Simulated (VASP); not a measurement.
# PdTe: density of states

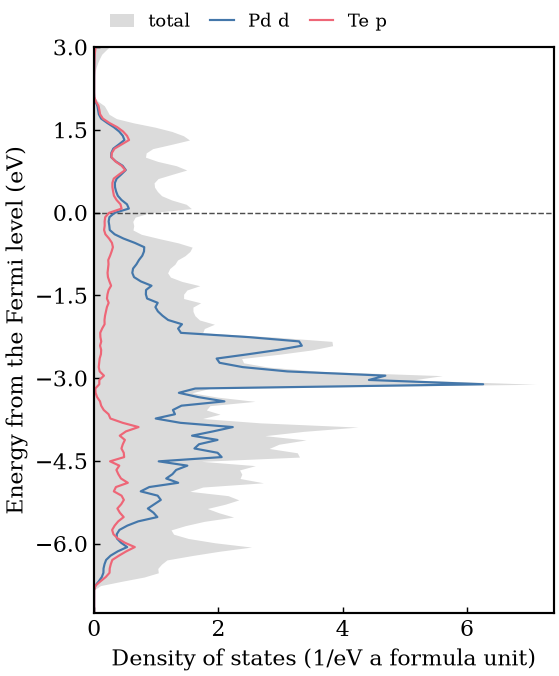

PdTe, hexagonal, space group P6₃/mmc (No. 194), with a = 4.157 Å and c = 5.615 Å. Calculated in VASP with the PBEsol functional (11 × 11 × 7 k-points). The cell was relaxed with PBEsol. Zero is the Fermi level.

At the Fermi level there are 0.89 states per eV and formula unit; within 0.3 eV of it the states are a mix of Pd d (35 %) and Te p (30 %). Free of electron–phonon enhancement, the electronic heat capacity that goes with it has γ = 2.1 mJ/(mol K²). The filled states reach without a break from zero down to about −6.8 eV and hold 14 electrons a formula unit; taken together they are mostly Pd d (about 60 %), then Te p (15 %). The run's other 2 electrons a formula unit lie deeper. The curves by orbital and the shares of the total count only what lies inside spheres round the atoms; the rest lies between them. No spin–orbit coupling is included, which for Te changes the states noticeably.

Run time: 21 s on 4 MPI ranks of Intel Xeon 6975P-C (Granite Rapids), shared host (VASP, SCF and DOS, PBEsol, TePd, 4 atoms, k-mesh 11×11×7, cutoff 400 eV).
